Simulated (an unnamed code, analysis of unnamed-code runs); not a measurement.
## MgB2C2 (Pnnm):Mg_i (7-fold void), thermodynamic levels from a 60-atom cell

Wanted: the transition levels of a self-interstitial in MgB2C2 (Pnnm), from a cell of 60 host atoms with 1 Mg put in.

Program: the unnamed code. Level of theory: place-levels on PBEsol runs: charge-transition levels and formation energies with image-charge correction and potential alignment at the atomic sites; PAW set soft_1. Results are calculated unless marked as measured.

### 1. The starting structure

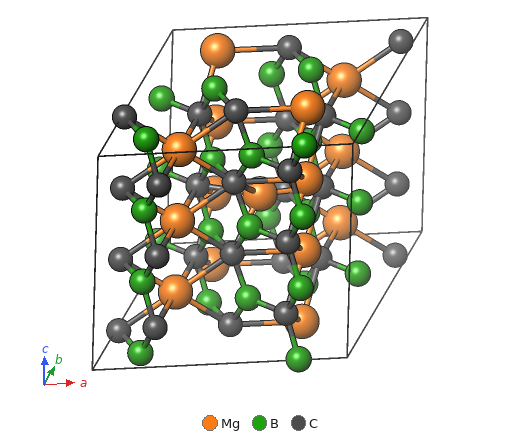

Start, viewed slightly off an axis; magnesium orange, boron green, carbon dark grey. Some periodic images of atoms are drawn too.

The cell holds 61 atoms: 13 Mg, 24 B and 24 C. Cell: a = 8.528 Å, b = 8.528 Å, c = 8.298 Å, α = 90.0°, β = 90.0°, γ = 65.6°. It derives from MgB2C2 (space group Pnnm). Nearest the centre at fractional (0.770, 0.185, 0.168): Mg61 at 0.00 Å, C15 at 2.12 Å, B32 at 2.12 Å, C13 at 2.12 Å, B6 at 2.12 Å, B12 at 2.13 Å, C38 at 2.25 Å, C18 at 2.26 Å.

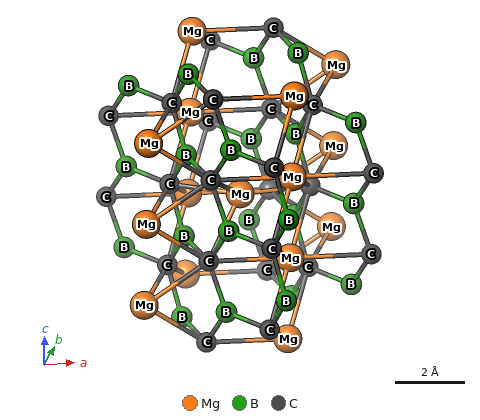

The atoms within 5 Å of the centre.

Screening for the image-charge correction: ε∞ = (10.49, 6.47, 9.36), ε0 = (15.97, 10.30, 13.23), from a response run on this crystal (DFPT, PBEsol) at that run's own cell.

The cell's shortest repeat is 8.3 Å.

### 2. Charge states

A transition level is the Fermi level at which two charge states cost the same, so each charge needs its own total energy, at its own relaxed structure.

Each atom starts 0.05 Å or so off its site in a random direction: a symmetric start keeps its symmetry, and would miss off-centre moves and Jahn–Teller distortions. Forces are taken at the zone centre alone. The cell holds 1 electron fewer than the neutral one, with a uniform background that keeps it neutral on the whole. The electron count is odd, so at least one spin is unpaired; this run locks the moment at 1 μB.

The sampling was tested on the host first: at the k-points planned (1x1x1 Gamma-centred) its energy lies -0.011 eV an atom from the dense-mesh value, under the bound of 0.02 eV set for this test; that bounds the host's error, not the defect's.

One of the inputs; charge, spin and start change from state to state.

qp1_M1.relax_smeared/input.yaml

```yaml
crystal:
  lattice:
    - [4.61713647, 7.17054466, 0.0]
    - [-4.61713647, 7.17054466, 0.0]
    - [0.0, 0.0, 8.29776874]
  atoms:
    - { symbol: Mg, position: [0.0, 0.5, 0.16666667] }
    - { symbol: Mg, position: [0.5, 0.0, 0.16666667] }
    - { symbol: Mg, position: [0.0, 0.0, 0.0] }
    - { symbol: Mg, position: [0.5, 0.5, 0.0] }
[... 1 atom line left out ...]
    - { symbol: B, position: [0.80686821, 0.92273103, 0.16666667] }
    - { symbol: B, position: [0.19313179, 0.07726897, 0.16666667] }
    - { symbol: B, position: [0.69313179, 0.57726897, 0.16666667] }
[... 1 atom line left out ...]
    - { symbol: B, position: [0.92273103, 0.30686821, 0.0] }
[... 1 atom line left out ...]
    - { symbol: B, position: [0.57726897, 0.19313179, 0.0] }
    - { symbol: C, position: [0.002565, 0.21825059, 0.16666667] }
[... 1 atom line left out ...]
    - { symbol: C, position: [0.497435, 0.28174941, 0.16666667] }
    - { symbol: C, position: [0.997435, 0.78174941, 0.16666667] }
[... 1 atom line left out ...]
    - { symbol: C, position: [0.71825059, 0.002565, 0.0] }
[... 1 atom line left out ...]
    - { symbol: C, position: [0.78174941, 0.497435, 0.0] }
[... 2 atom lines left out ...]
    - { symbol: Mg, position: [0.0, 0.0, 0.33333333] }
    - { symbol: Mg, position: [0.5, 0.5, 0.33333333] }
[... 5 atom lines left out ...]
    - { symbol: B, position: [0.92273103, 0.30686821, 0.33333333] }
[... 1 atom line left out ...]
    - { symbol: B, position: [0.57726897, 0.19313179, 0.33333333] }
[... 5 atom lines left out ...]
    - { symbol: C, position: [0.71825059, 0.002565, 0.33333333] }
[... 1 atom line left out ...]
    - { symbol: C, position: [0.78174941, 0.497435, 0.33333333] }
[... 20 atom lines left out ...]
    - { symbol: Mg, position: [0.769781, 0.184633, 0.167734] }
  host:
    repeats: [1, 1, 3]
    atoms:
      - { symbol: Mg, position: [0.0, 0.5, 0.5] }
      - { symbol: Mg, position: [0.5, 0.0, 0.5] }
      # ... 18 more atoms of the perfect host
total_charge: 1
basis:
  ecutwfc: 420
  xc_grid: 2
hamiltonian:
  xc: pbesol
  pseudopotentials: { kind: paw, paw: { folder: soft_1 }, xc_functional: pbe }
kpoints:
  mp_grid: { grid: [1, 1, 1] }
magnetization:
  spin_polarized: true
  initial_magnetization: 1
  spin_locking: { lock_magnetization: hard }
scf:
  occupations: { method: fermi_dirac, width: 0.01 }
  max_iter: 100
output:
  forces: true
  charged_corrections:
    epsilon: [10.49, 6.47, 9.36]
    static_epsilon: [15.97, 10.3, 13.23]
    defect_position: [0.769781, 0.184633, 0.167734]
relax:
  f_tol: 0.01
  max_steps: 80
  random_displacement: { amplitude: 0.05, seed: 2139 }
checkpoint:
  write: "../qp1_M1.relax_smeared.run"
  compress: false
  write_wavefunctions: true
  write_every: 100000
```

Started as:

```bash
> dft run input.yaml --threads 4 --pin off --max-ram 7536MiB --backend cpu --events-out ev --progress --plain --runs-dir out
```

The run of this state that the levels use, under PBEsol:

qp1_M1.point/input.yaml

```yaml
crystal:
  checkpoint: "../qp1_M1.relax_smeared.run"
  host: checkpoint
total_charge: 1
basis:
  ecutwfc: 420
  xc_grid: 2
hamiltonian:
  xc: pbesol
  pseudopotentials: { kind: paw, paw: { folder: soft_1 }, xc_functional: pbe }
kpoints:
  mp_grid: { grid: [1, 1, 1] }
magnetization:
  spin_polarized: true
  initial_magnetization: 1
  spin_locking: { lock_magnetization: hard }
scf:
  occupations: { method: fermi_dirac, width: 0.01 }
  max_iter: 100
output:
  forces: true
  eigenvalues: true
  charged_corrections:
    epsilon: [10.49, 6.47, 9.36]
    static_epsilon: [15.97, 10.3, 13.23]
    defect_position: [0.769781, 0.184633, 0.167734]
  eigenstates: { localisation: true }
  populations: true
  efg: {}
checkpoint:
  read: "../qp1_M1.relax_smeared.run"
  write: "../qp1_M1.point.run"
  compress: false
  write_wavefunctions: false
  write_every: 100000
```

Relaxations under PBEsol at the zone centre alone; times on 4 threads of Arm Neoverse V2, shared host:

```csv
charge,moment (μB),occupations,outcome,steps,largest displacement against the far atoms (Å),time
0,0,fermi-dirac,converged,7,0.51,17 s
+1,1,fermi-dirac,converged,17,0.52,78 s
0,2,fermi-dirac,converged,6,0.51,26 s
```

Single points under PBEsol at the zone centre alone; times on 4 threads of Arm Neoverse V2, shared host:

```
charge  moment (μB)  occupations    outcome   time
     0            0  fermi-dirac  converged  2.2 s
    +1            1  fermi-dirac  converged  8.3 s
     0            2  fermi-dirac  converged  8.8 s
```

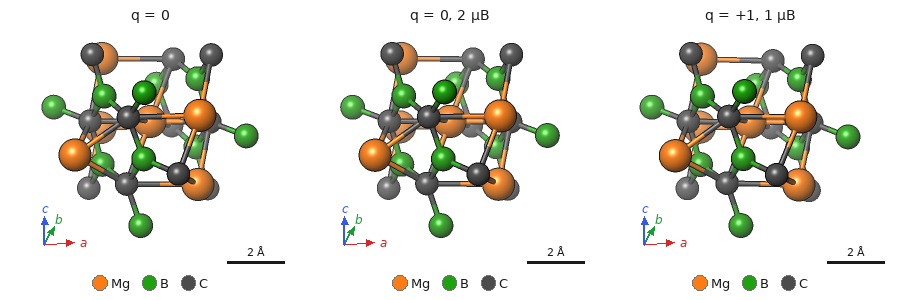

The structures near the centre after relaxation with PBEsol, by charge.

Distances (Å) from Mg61 to the nearest atoms after relaxation with PBEsol:

```
charge  moment (μB)      1.      2.      3.      4.      5.      6.
     0            0  C 2.13  C 2.13  B 2.28  B 2.28  B 2.28  B 2.28
     0            2  C 2.14  C 2.14  B 2.29  B 2.29  B 2.29  B 2.29
    +1            1  C 2.17  C 2.17  B 2.30  B 2.31  B 2.31  B 2.31
```

### 3. Placing the levels, PBEsol

A charged cell interacts with its images and the background, and its potential has another zero than the host's. place-levels removes the first by a point-charge model, screened by the static dielectric constant since the ions have relaxed around the charge, and the second by comparing potentials at atoms far from the defect.

The host is a run of the defect-free crystal in the same cutoffs, grids and k-points, so that basis and sampling errors cancel in part in the differences. Its band edges come from a run of the primitive cell that searches the zone for them. The host is run in a cell of 20 atoms on a matching mesh. Chemical potentials are energies per atom of Mg (hcp), run with the same functional and cutoff.

levels.point.yaml

```yaml
host:
  run: host.point.run
  levels_from: { run: edges.point.run }
states: [q0.point.run, qp1_M1.point.run, q0_M2.point.run]
geometry_from:
  q0.point.run: q0.relax_smeared.run
  qp1_M1.point.run: qp1_M1.relax_smeared.run
  q0_M2.point.run: q0_M2.relax_smeared.run
  host.point.run: host.relax.run
chemical_potentials:
  Mg:
    energy: -1912.054729
    dataset: "<sha256 of the dataset>"
epsilon: [10.49, 6.47, 9.36]
static_epsilon: [15.97, 10.3, 13.23]
vertical:
  - { from: qp1_M1.point.run, to: qp1_M1.point_neutral.run }
```

Started as:

```bash
> dft place-levels levels.point.yaml -- --threads 4 --pin off --max-ram 7536MiB
```

Numbers of over 12 decimals in the logs are rounded to 6 here.

Log:

```text
[... repeated set-up lines and file paths are left out, and long positions are rounded to six places ...]
(+1/0) 0.948 eV above the valence edge, 0.306 eV under the conduction edge
formation energy of charge +1: +0.832 eV with the Fermi level at the valence edge
formation energy of charge 0: +1.780 eV with the Fermi level at the valence edge
vertical +1 to 0: no energy, since no alignment is typed
  the change from vertical[0].from (qp1_M1.point.run) to vertical[0].to (qp1_M1.point_neutral.run): by its potential at epsilon [10.49, 6.47, 9.36] it stands at 0.751 0.249 0.168, with an rms radius of about 4.9 Å (3.2 3.3 1.7 Å across the planes of the [...]
  edges by pbesol of host.levels_from (edges.point.run), its mesh sampled to repeats of 27.66 Å (the valence edge +0.052 eV and the conduction edge -0.169 eV from those of the host's own run), gap 1.254 eV; the host is sampled to repeats of 8.30 Å
  the defect's cells are sampled to repeats of 8.30 Å, like sampling
  charge +1: -34457.7442 eV with its correction of +0.544 eV, at epsilon [15.97, 10.3, 13.23], aligned at sites: +0.3501 eV, mean over 32 atomic sites at or beyond 4.15 Å from the defect at [0.7698, 0.1846, 0.1677], with +0.000000 for the charge's moments and [...]
  charge 0: +0.000 eV for its dipole among its images, +0.000 omitted
  charge 0: states[0] (q0.point.run) stands 0.062 eV higher, with a moment of 0.00 μB against 2.00
  states[0] (q0.point.run): levels filled in part (TS 0.002 eV): its energy is of no whole electron's
  of states[1] (qp1_M1.point.run): it parts from the run at its places by a charge that spreads by about 3.3 Å along one vector (1.3 Å or more is wide), by its potential at epsilon [10.49, 6.47, 9.36], taken for that of held ions (one typed too small widens [...]
  of states[2] (q0_M2.point.run): its only k-point is the zone centre, where a defect's energies can be off by tenths of an eV or more: see "From the zone centre to a mesh" in the quickstart; [...]
  of states[0] (q0.point.run): its only k-point is the zone centre, where a defect's energies can be off by tenths of an eV or more: see "From the zone centre to a mesh" in the quickstart; [...]
  of vertical[0].from (qp1_M1.point.run): its only k-point is the zone centre, where a defect's energies can be off by tenths of an eV or more: see "From the zone centre to a mesh" in the quickstart; [...]
  vertical[0].to (qp1_M1.point_neutral.run): levels filled in part (TS 0.011 eV): its energy is of no whole electron's
  of vertical[0].to (qp1_M1.point_neutral.run): its only k-point is the zone centre, where a defect's energies can be off by tenths of an eV or more: see "From the zone centre to a mesh" in the quickstart; [...]
```

It took 0.22 s on 4 threads of Arm Neoverse V2, shared host.

Levels between the charges placed, in eV above the valence top:

|  | gap (eV) | (+1/0) |
| --- | --- | --- |
| PBEsol | 1.25 | 0.95 |

Corrections by state:

| charge | moment (μB) | image terms and alignment (eV) | band filling (eV) | ε used | over the lowest of its charge, as the program ranks them, band filling apart (eV) |
| --- | --- | --- | --- | --- | --- |
| +1 | 1.0 | 0.544 | - | principal values (10.30, 13.23, 15.97) | 0.000 |
| 0 | 2.0 | 0.000 | - | - | 0.000 |
| 0 | 0.0 | 0.000 | - | - | 0.062 |

The charged structures listed were also run neutral, and place-levels reads from each pair, by the potential or the spins, how wide the charge is by which they differ; that can be the carrier of either run.

```
charge  rms radius (Å)  spread where it is widest against the cell (Å)  wide from (Å)  reading
    +1             4.9                                            3.28           1.34     wide
```

The neutral runs of these pairs need not share the spin of the lowest neutral state, and very wide values only mean spread over the cell.

From the program's caveats on the states, each cut to its opening words:

- charge +1 (1 μB): it parts from the run at its places by a charge that spreads by about 3.3 Å along one vector (1.3 Å or more is wide), by its potential at epsilon [10.49, 6.47, [...]
- charge +1 (1 μB), 0 (2 μB), 0: its only k-point is the zone centre, where a defect's energies can be off by tenths of an eV or more
- charge +1 (1 μB): its displacements don't fall off away from the defect: farther atoms stand 0.086 Å off the host's places
- charge 0 (2 μB): its displacements don't fall off away from the defect: farther atoms stand 0.094 Å off the host's places
- charge 0: its displacements don't fall off away from the defect: farther atoms stand 0.099 Å off the host's places

Chemical potentials of the elements' reference phases, run alike. Formation energy by charge state (elemental references; gap 1.25 eV):

| charge | at valence top (eV) | at conduction bottom (eV) | correction included (eV) |
| --- | --- | --- | --- |
| +1 | 0.83 | 2.09 | 0.54 |
| 0 | 1.78 | 1.78 | 0.00 |

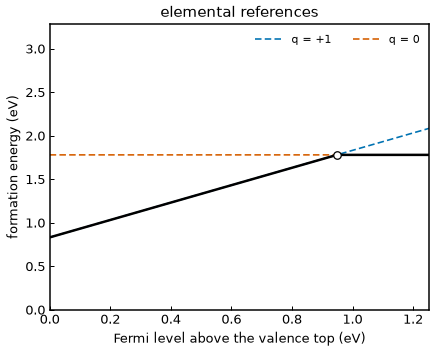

Formation energy against Fermi level; the thick line follows the lowest charge state and circles mark the transition levels.

### 4. Outcome

| Property | Result |
| --- | --- |
| gap of the host | 1.25 eV (PBEsol) |
| level (plus 1/0) | 0.95 eV above the valence top |
| lowest of the charges placed, just above the valence top (0.02 eV) | +1 |
| lowest of the charges placed, just below the conduction bottom (0.02 eV) | 0 |
| lowest formation energy at mid-gap of the charges run, elemental references | 1.46 eV |

What this shows: Of the charges placed (0 and +1), the lowest changes at 0.95 eV (+1/0) above the valence top, in a gap of 1.25 eV. (+1/0) lies nearer to a band edge than the share of the finite-size correction in it (0.54 eV), and that correction holds for a localised charge alone. Charges above +1 and below 0 were not placed, so these runs say nothing of levels that involve them. States placed: +1 at 1 μB; 0 at 2 μB and 0 μB. Other spin states or structures, where not listed, weren't placed. Limits: sampling at the zone centre alone can move energies of charged and open-shell states by tenths of an eV or more in cells of this size; the images are only 8.3 Å apart; PBEsol makes the gap too small and tends to spread out bound carriers.

[Logs are printed without paths, hosts, clocks, repeated set-up lines and the standing remarks that a program may print on its own settings, such as how far it seeks lower states.]

[Hosts, paths, dates, database ids (printed as entryN), source tags and the programs' standing remarks are cut or masked in the printed files.]

[Where a table of states has a column of steps, it counts the stored structures, which are thinned; the runs took as many ionic steps or more.]

[A defect's name tells the site on which it was built; relaxed atoms can leave that site.]

[For some hosts the program warned that the k-mesh of the response run may be too coarse for force constants and the static dielectric constant; such warnings are not shown here.]
